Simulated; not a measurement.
# Charge states of H_Cl in KCl

H on a Cl site (H_Cl) in KCl (Fm3̄m), in a supercell of 54 atoms. The energies are PBEsol results of an electronic-structure code. Formation energies are given with chemical potentials of the pure elements. For Cl that is the Cl-rich limit. Other conditions shift all charge states alike, by an amount that depends on the compounds of H too. Each straight piece belongs to one charge state, whose charge is the slope; dots mark the transition levels.

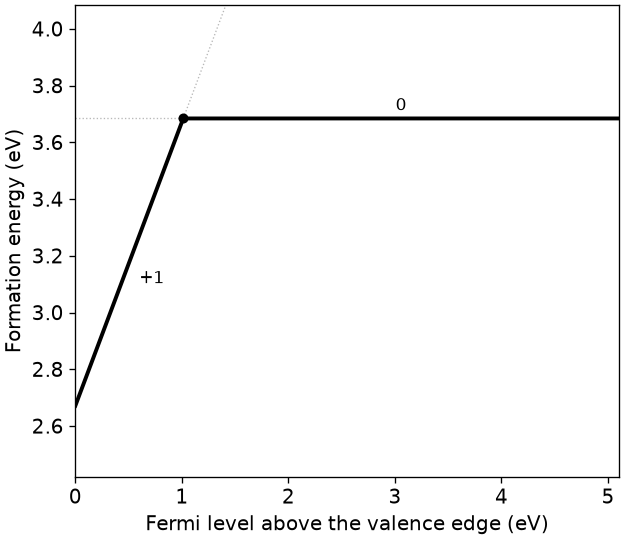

From the valence edge to the conduction edge the lowest charge state goes +1 → 0. The transition level is ε(+1/0) = 1.01 eV above the valence edge.

Charge states from +1 to −1 were run. In charge state −1 carriers would sit in a band of the host, so it is left out. Charged states carry corrections for the periodic images and the potential's zero, of up to 0.22 eV. The gap of 5.10 eV is that of PBEsol, which is as a rule too small; with a hybrid functional levels can move by an eV or more too. H is taken from the pure element. If one of its compounds is more stable under these conditions, the defect costs more, by the same amount in every charge state.

Unless a measurement is named, the values are calculated.

Measured cost of this study's runs, whether or not they are used above, all on 4 threads of Arm Neoverse V1, shared host:

| run | level | formula | atoms | charge | k-mesh | cutoff | runs | wall time |
| --- | --- | --- | --- | --- | --- | --- | --- | --- |
| relaxation of atoms | PBEsol, spin-polarised | K27HCl26 | 54 | -1 | 1×1×1 | 420 eV | 1 | 2.2 min |
| relaxation of atoms | PBEsol | K27HCl26 | 54 | 0 | 1×1×1 | 420 eV | 1 | 61 s |
| relaxation of atoms | PBEsol, spin-polarised | K27HCl26 | 54 | +1 | 1×1×1 | 420 eV | 1 | 3.4 min |
| SCF and bands | PBEsol | KCl | 2 | 0 | 3×3×3 | 420 eV | 1 | 0.65 s |
| SCF and fields at the nuclei, from a saved state | PBEsol, spin-polarised | K27HCl26 | 54 | -1 | 2×2×2 | 420 eV | 1 | 5.9 min |
| SCF, from a saved state | PBEsol | K27HCl26 | 54 | 0 | 2×2×2 | 420 eV | 3 | 2 to 2.2 min each |
| SCF and fields at the nuclei, from a saved state | PBEsol, spin-polarised | K27HCl26 | 54 | +1 | 2×2×2 | 420 eV | 1 | 5.3 min |
| SCF and bands | PBEsol | KCl | 2 | 0 | 6×6×6 | 420 eV | 1 | 0.82 s |
| place-levels (post-processing) | PBEsol | K27HCl26 | 54 | 0 | – | – | 1 | 0.32 s |

Each time is that of one step. Some steps read the files of earlier runs, which need not all be listed here.
